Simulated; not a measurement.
# Monolayer T-MgI2, strain -1 %: surface electronic structure, part 2 of 2

Wanted: the bands by layer, the work function or ionisation potential, and valence spectra of monolayer T-MgI2, strain -1 %. Spin–orbit coupling is left out of the bands unless a step names it.

DFT, PBEsol, plane-wave PAW, scalar-relativistic; PAW set soft_1.

So far, gap on the k-mesh (eV): step 2 (relaxing the atoms) 3.61.

## 3. Layer-resolved bands, DOS and potential

The main run: bands along the zone's path, the projected DOS and the planar potential.

Contents of input.yaml:

```yaml
crystal:
  lattice:
    - [4.0986000002, 0.0, 0.0]
    - [-2.0493000001, 3.5494917201, 0.0]
    - [0.0, 0.0, 18.44]
  atoms:
    - { symbol: I, position: [0.3333333333, 0.6666666667, 0.5906629456] }
    - { symbol: Mg, position: [0.0, 0.0, 0.5] }
    - { symbol: I, position: [0.6666666667, 0.3333333333, 0.4093370544] }
kpoints:
  mp_grid: { grid: [6, 6, 1] }
scf:
  occupations: { method: fermi_dirac, width: 0.02 }
  n_extra_bands: 8
hamiltonian:
  xc: pbesol
  pseudopotentials: { kind: paw, paw: { folder: soft_1 }, xc_functional: pbe }
output:
  forces: true
  write_potential: true
  volumetric_format: []
  dos:
    projected: true
    de: 0.05
    e_range: [-30, 12]
    method: { smearing: { sigma: 0.12, scheme: gaussian } }
  eigenstates:
    kpoints:
      - [0.33333333, 0.33333333, 0.0]
      - [0.31666667, 0.31666667, 0.0]
      - [0.3, 0.3, 0.0]
      - [0.28333333, 0.28333333, 0.0]
      - [0.26666667, 0.26666667, 0.0]
      - [0.25, 0.25, 0.0]
      # [... 40 more points ...]
      - [0.36666667, 0.26666667, 0.0]
      - [0.35, 0.3, 0.0]
    e_range: [-8.0, 6.0]
    unfold:
      supercell_matrix: [[1, 0, 0], [0, 1, 0], [0, 0, 1]]
      layers:
        axis: 3
        edges: [0.192418, 0.432002, 0.467462, 0.532538, 0.567997, 0.807582]
```

On the command line:

```sh
$ dft run input.yaml --threads 4 --pin off --max-ram 11264MiB --backend cpu --events-out ev --progress --plain --runs-dir out
```

Numbers of over 12 decimals in the logs are rounded to 6 here.

The program printed:

```text
[...]
Crystal: 3 atoms, lattice volume = 268.264 Å³
Basis set: ecut = 420 eV, 5185 PW (Γ), exchange–correlation on 60×60×250 points (8 copies of the dense FFT grid, shifted against one another)
Bands: 30, of which v1, the nominal top of the filled ones, is band 22 counted from 1 (21 counted from 0)
Symmetry: 12 space group operations
[...]
k-points: 7 of 36
[...]
SCF iter   7: F=-16779.994973 eV  HF=-16779.994973 eV  |F-HF|=1.27e-8  |Δ(HF+E_count)|=   5.26e-7  Δρ=2.68e-6  dr2=1.80e-8  ethr=2.27e-10  ⟨swp⟩=16.0  Hψ=1748  notcnv=0
SCF 1 converged in 7 iterations: F = -16779.994973 eV  dr2 = 1.80e-8
[...]
NSCF: frozen V_eff on 48 k-points
SCF converged after 7 iterations
Free energy (F): -16779.994973 eV
[...]
Internal energy: -16779.994973 eV  (E = F + TS)
E sigma→0 (E₀):  -16779.994973 eV
Fermi energy:    -0.261698 eV
[...]
--- Forces (eV/Å), atoms counted from 1 ---
  atom   1  I      0.00000000     0.00000000     0.03622793
  atom   2  Mg     0.00000000     0.00000000     0.00000000
  atom   3  I      0.00000000    -0.00000000    -0.03622793
  max |Σ_I F_I| component: 1.85e-17 eV/Å
--- Band table (eV; the first three rows and the last of 7) ---
  k-point 0: bands = [... 18 lower, -2.3480, -2.3480, -2.0610, -2.0610, 2.0457, 2.7857, 3.9306, 4.0219, ... 4 higher]
  k-point 1: bands = [... 18 lower, -2.9212, -2.7017, -2.6574, -2.1622, 2.7255, 3.3789, 4.0644, 4.1098, ... 4 higher]
  k-point 2: bands = [... 18 lower, -3.7192, -3.1057, -2.7388, -2.4332, 2.0075, 3.3283, 3.8341, 4.7968, ... 4 higher]
  k-point 6: bands = [... 18 lower, -4.6692, -4.1587, -2.9386, -2.9386, 2.3692, 4.2907, 4.2907, 6.0023, ... 4 higher]
```

Wall time 4.8 s (4 threads of Arm Neoverse V1, shared host); peak memory 0.57 GiB; 18 s of CPU time.

Numbers from this step:

```
free energy                                    : -16779.9950 eV
Fermi energy                                   : -0.2617 eV
zero of energy                                 : valence-band maximum
share of occupied states in no projected shell : 0.0145 of the occupied states in the window
ionisation potential, upper face               : 6.330 eV
ionisation potential, lower face               : 6.330 eV
```

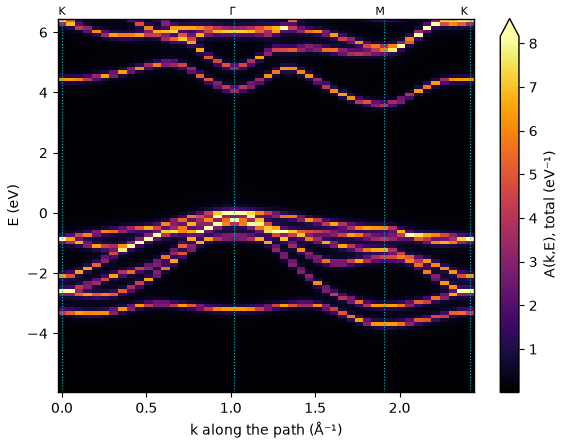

A(k,E), total over k along the path and E. Zero: valence-band maximum.

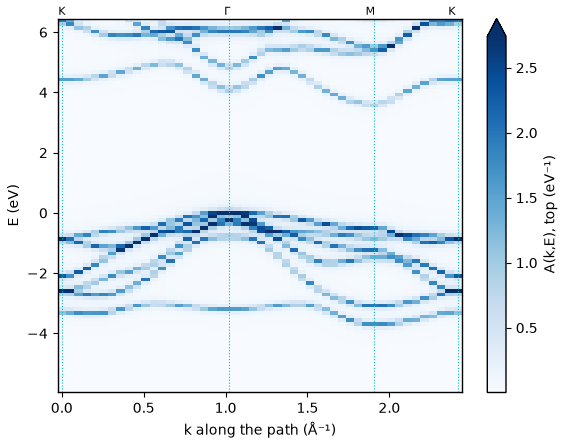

A(k,E), top over k along the path and E. Zero: valence-band maximum.

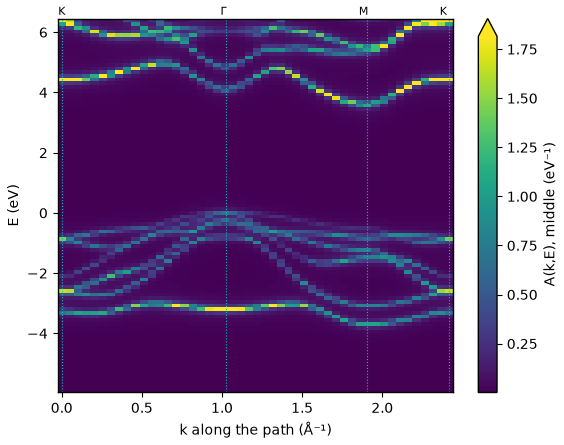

A(k,E), middle over k along the path and E. Zero: valence-band maximum.

Peaks of A(k,E) at the labelled points: for each region the eleven nearest the zero at most, each over 6 % of that point's highest, and the highest may be left out; weight and spread sum the levels within three half widths or 0.3 eV, so near peaks share levels. Peaks of the spectral function, the first 40 of 72 rows:

```csv
point,weight on,E (eV),A (1/eV),weight near the peak,rms spread of levels (eV)
K,total,-3.28,6.453,1,0
K,total,-2.6,12.56,2,0
K,total,-2.1,6.499,1,0
K,total,-0.88,12.71,2,0
K,total,4.44,6.173,1,0
K,total,6.36,12.45,2,0
K,top,-3.28,1.742,0.27,0
K,top,-2.6,3.655,0.581,0
K,top,-2.1,2.361,0.365,0
K,top,-0.88,4.063,0.639,0
K,top,4.44,1.508,0.244,0
K,top,6.36,3.279,0.527,0
K,middle,-3.28,1.053,0.163,0
K,middle,-2.6,2.11,0.337,0
K,middle,-2.1,0.242,0.034,0
K,middle,-0.88,1.594,0.251,0
K,middle,4.44,2.176,0.353,0
K,middle,6.36,3.742,0.601,0
Γ,total,-3.2,6.359,1,0
Γ,total,-0.8,6.5,1,0
Γ,total,-0.28,12.99,4,0.144
Γ,total,0,13.14,4,0.144
Γ,total,4.1,6.278,1,0
Γ,total,4.84,6.297,1,0
Γ,total,6,7.987,2,0.046
Γ,total,6.08,8,2,0.046
Γ,top,-3.2,1.602,0.252,0
Γ,top,-0.8,1.978,0.303,0
Γ,top,-0.28,4.406,1.394,0.143
Γ,top,0,4.697,1.394,0.143
Γ,top,4.1,1.716,0.273,0
Γ,top,4.84,1.704,0.271,0
Γ,top,6,2.087,0.582,0.045
Γ,top,6.08,2.561,0.582,0.045
Γ,middle,-3.2,1.927,0.303,0
Γ,middle,-0.8,0.719,0.112,0
Γ,middle,-0.28,1.013,0.264,0.141
Γ,middle,0,0.716,0.264,0.141
Γ,middle,4.1,1.018,0.162,0
Γ,middle,4.84,0.882,0.14,0
```

The DOS has structure finer than the step of the table below, so its rows give means over 2 eV, whole bins alone (the curve runs from -13.9 to 7.22 eV). Peaks (eV: height): total -11.3: 8.46, -0.7: 8.24, 6.0: 6.18, 6.7: 6.19; I 5p -3.1: 3.21, -1.5: 4.38, -0.7: 8.11; I 5s -11.3: 8.33; Mg 3s -3.4: 0.788, 3.6: 0.427, 4.3: 1.77, 4.8: 1.27; Mg 3p* 5.4: 3.84, 6.0: 5.80, 6.7: 6.06.

* holds the states left over by the projection beside any projected weight of its own. DOS against E, zero at the valence-band maximum; means over each step; values in states/eV/cell:

```csv
E (eV),total,I 5p,I 5s,Mg 3s,Mg 3p*
-12,1.97,0.0137,1.88,0.0788,0.00271
-10,0.0290,6.6e-5,0.0287,1.9e-4,4.1e-5
-8,0,0,0,0,0
-6,0,0,0,0,0
-4,0.982,0.731,0.0351,0.207,0.00880
-2,2.59,2.47,0.0149,0.0339,0.0713
0,2.43,2.39,0.00285,0.00539,0.0328
2,0,0,0,0,0
4,1.00,0.234,0.0290,0.498,0.240
6,3.25,0.0775,0.00755,0.0791,3.09
```

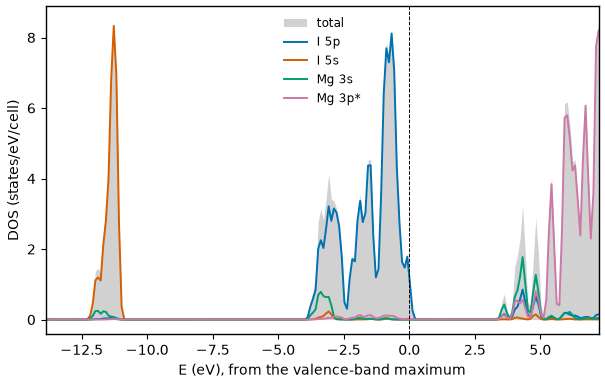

DOS, plotted against E.

This run's widths, added to any smearing of the DOS itself: Gaussian 0.45 eV, Lorentzian 0.2 eV plus 0.05 an eV of depth. Intensity against binding energy, zero at the valence-band maximum; values in % of the maximum within 13 eV:

```csv
binding energy (eV),21.2 eV,150 eV,250 eV,1486.7 eV,8047.8 eV
0,25.9,17.8,25.9,25.9,23.2
2,43.0,30.9,44.0,43.3,38.9
4,7.34,7.72,9.58,8.15,7.47
6,0.642,1.24,1.40,1.09,1.30
8,0.262,1.99,1.99,1.34,2.01
10,0.144,11.0,10.6,6.76,11.1
12,-,48.8,46.7,29.2,47.9
```

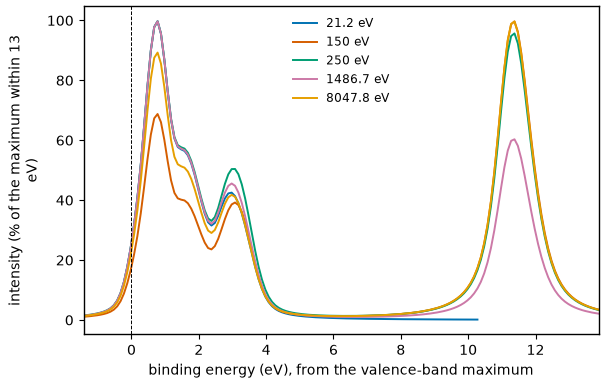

Intensity, plotted against binding energy.

Maxima picked by a test of local sharpness, so broad peaks and shoulders can be missing; peaks within 0.45 eV of a curve's cut are left out. Valence peaks, by row:

```csv
photon energy (eV),binding energy (eV),height (% of the maximum within 13 eV),main shell,its share (%)
21.2,2.951,42.63,I 5p,99.19
21.2,0.7507,100,I 5p,99.96
150,11.35,100,I 5s,98.17
150,3.051,39.23,I 5p,70.97
150,0.7507,68.93,I 5p,97.55
250,11.35,95.99,I 5s,98.27
250,3.051,50.62,I 5p,80.75
250,0.7507,100,I 5p,98.71
1487,11.35,60.54,I 5s,98.76
1487,3.001,45.56,I 5p,91.82
1487,0.7507,100,I 5p,99.55
8048,11.35,100,I 5s,99.48
8048,3.001,41.79,I 5p,89.41
8048,0.7507,89.52,I 5p,99.32
```

From the valence-band maximum. The planar mean, electrostatic potential by z:

```csv
z (Å),"planar mean, electrostatic potential (eV)"
0,6.33
1,6.33
2,6.33
3,6.33
4,6.33
5,6.30
6,5.78
7,-2.45
8,-4.40
9,-4.84
10,-1.35
11,-4.05
12,4.26
13,6.23
14,6.32
15,6.33
16,6.33
17,6.33
18,6.33
```

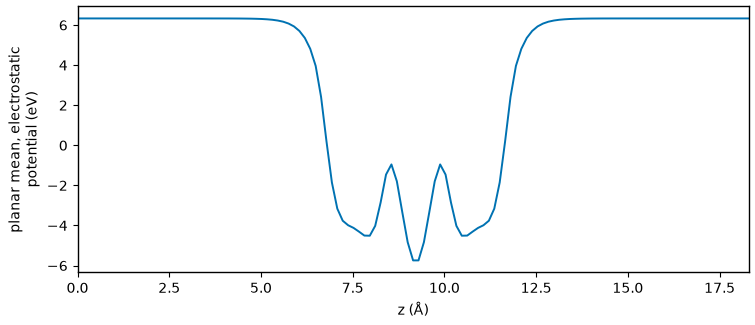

Planar mean, electrostatic potential, plotted against z.

The intensity, Mg L2,3 has structure finer than the step of the table below, so its rows give means over 1 eV, whole bins alone (the curve runs from -13.9 to 1.42 eV). Peaks (eV: height): -11.8: 20.7, -3.3: 99.7.

Shapes are the site's partial DOS without matrix elements, which overweights lines from ligand s bands. The intensity, Mg L2,3 by emission energy less the core level's binding energy, zero at the valence-band maximum; means over each step:

```csv
emission energy less the core level's binding energy (eV),"intensity, Mg L2,3 (% of the unpolarised maximum)"
-13,2.22
-12,15.1
-11,7.89
-10,1.13
-9,0.458
-8,0.306
-7,0.294
-6,0.415
-5,1.01
-4,21.0
-3,57.8
-2,5.03
-1,3.55
0,0.350
```

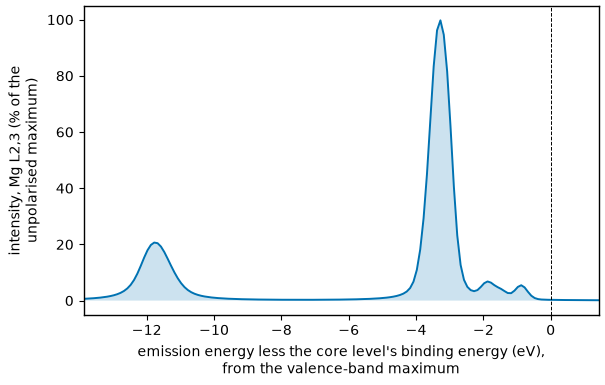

Intensity, Mg L2,3, plotted against emission energy less the core level's binding energy.

Window up to 7.2 eV. Shell moments, by row:

```csv
element,shell,occupied states an atom,centre of occupied part (eV),rms width of occupied part (eV),centre up to the window's top (eV),rms width up to the window's top (eV)
I,5s,1.957,-11.16,1.401,-10.86,2.572
I,5p,5.602,-1.571,1.12,-1.21,1.859
Mg,3s,0.6504,-5.243,3.7,1.07,5.241
Mg,3p*,0.2313,-1.896,1.707,6.13,1.521
```

Shapes are the site's partial DOS without matrix elements, which overweights lines from ligand s bands. Emission peaks, by row:

```csv
line,energy (eV),height (%)
"Mg L2,3",-11.75,20.73
"Mg L2,3",-3.301,100
"Mg L2,3",-1.851,6.827
"Mg L2,3",-0.9007,5.485
```

Broadened DOS, unweighted empty DOS against E, zero at the valence-band maximum; read off at these points:

```csv
E (eV),"broadened DOS, unweighted empty DOS (states/eV/cell)"
2.50,0
3.00,0.0102
3.50,0.292
4.00,1.20
4.27,1.82
4.50,1.60
5.00,1.33
5.50,2.07
6.00,4.42
6.17,4.71
6.50,4.16
```

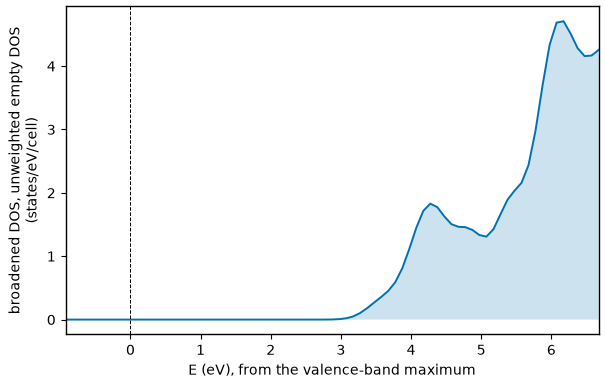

Broadened DOS, unweighted empty DOS against E.

Recipe: projected DOS times atomic cross section and asymmetry factor (linear light, 30° from the polarisation), occupied states only, Fermi edge at 77 K, a Lorentzian width of 0.2 eV growing by 0.05 eV per eV of binding energy, and a resolution of 0.45 eV. Each atom is damped by exp[−depth/(λ cos θ)], θ = 0° from the normal, λ from the universal curve. Curves are cut 10 eV under the photon energy, above any shell that the free atom's threshold puts out of reach, or at the lower edge of the window: 10.3 eV at 21.2 eV, 13.9 eV at 150 eV, 13.9 eV at 250 eV, 13.9 eV at 1486.7 eV and 13.9 eV at 8047.8 eV. A star in tables and legends marks shells that hold the states left over by the projection (1.5 % of the filled ones), a stand-in for orbitals that the files don't project on. Matrix elements of the solid and inelastic losses aren't modelled, nor non-dipole terms, which matter above 3 keV.

Share of each shell in the spectrum's area (%), by photon energy:

```csv
shell,21.2 eV,150 eV,250 eV,1486.7 eV,8047.8 eV
I 5s,0.0,51.0,41.7,31.9,46.8
I 5p,99.7,44.0,55.0,67.0,52.8
Mg 3s,0.3,4.3,3.0,1.0,0.4
```

Regions along c: top from 10.5 to 14.9 Å, middle from 8.6 to 9.8 Å.

States with weight above 0.08 nearest the zero at K of the zone, within the window kept, -3.7 to 6.5 eV (levels that the program groups as degenerate share a row):

```csv
E (eV),"weight, total","weight, top","weight, middle"
-3.28,1.00,0.27,0.16
-2.61,2.00,0.58,0.34
-2.10,1.00,0.36,0.03
-0.88,2.00,0.64,0.25
4.43,1.00,0.24,0.35
6.35,2.00,0.53,0.60
```

States with weight above 0.08 nearest the zero at Γ of the zone, within the window kept, -3.7 to 6.5 eV (levels that the program groups as degenerate share a row):

```csv
E (eV),"weight, total","weight, top","weight, middle"
-3.20,1.00,0.25,0.30
-0.80,1.00,0.30,0.11
-0.29,2.00,0.68,0.16
0.00,2.00,0.72,0.11
4.11,1.00,0.27,0.16
4.85,1.00,0.27,0.14
5.99,1.00,0.24,0.04
6.08,1.00,0.34,0.03
```

States with weight above 0.08 nearest the zero at M of the zone, within the window kept, -3.7 to 6.5 eV (levels that the program groups as degenerate share a row):

```csv
E (eV),"weight, total","weight, top","weight, middle"
-3.69,1.00,0.28,0.16
-3.08,1.00,0.31,0.13
-1.51,1.00,0.30,0.18
-1.23,1.00,0.31,0.12
-0.82,1.00,0.30,0.15
-0.51,1.00,0.37,0.03
3.61,1.00,0.22,0.29
5.37,1.00,0.29,0.14
5.48,1.00,0.28,0.23
6.49,1.00,0.34,0.14
```

The largest force component on a free atom is 0.036 eV/Å, a little over the usual target of 0.03 eV/Å.

## 4. Results

- ionisation potential: 6.33 eV
- electron affinity (Kohn–Sham): 2.72 eV

What this shows: The valence top of monolayer T-MgI2, strain -1 % lies 6.33 eV below the vacuum and the lowest empty level 2.72 eV. The gap on the path is indirect, from Γ to M. At 21.2 eV the valence spectrum has its highest listed peaks within 9.85 eV at 0.8 eV (I 5p) and 3.0 eV (I 5p). At 1486.7 eV the valence spectrum has its highest listed peaks within 13 eV at 0.8 eV (I 5p), 3.0 eV (I 5p) and 11.4 eV (I 5s). The shell named is the one with most of the intensity, cross sections included, not always the one with most states there. In the main run, from 1486.7 eV towards hard X-rays the I 5s share grows by 15 points, as its cross section falls more slowly with photon energy than those of the shells it gains on. The strain counts from the parent's lattice, not from this functional's own. Spin–orbit coupling is left out, which matters for the heavy atoms here. The affinity uses the Kohn–Sham gap, which is too small, so the true affinity is lower and the true ionisation potential usually higher.

[Logs are printed without paths, hosts, clocks, repeated set-up lines and the standing remarks that a program may print on its own settings, such as how far it seeks lower states.]

[Hosts, paths, dates, database ids (printed as entryN), source tags and the programs' standing remarks are cut or masked in the printed files.]

[Maps of the electrostatic potential energy from the program leave out the sawtooth potential of an applied field or a dipole correction, so their vacuum need not be flat; work functions include it.]
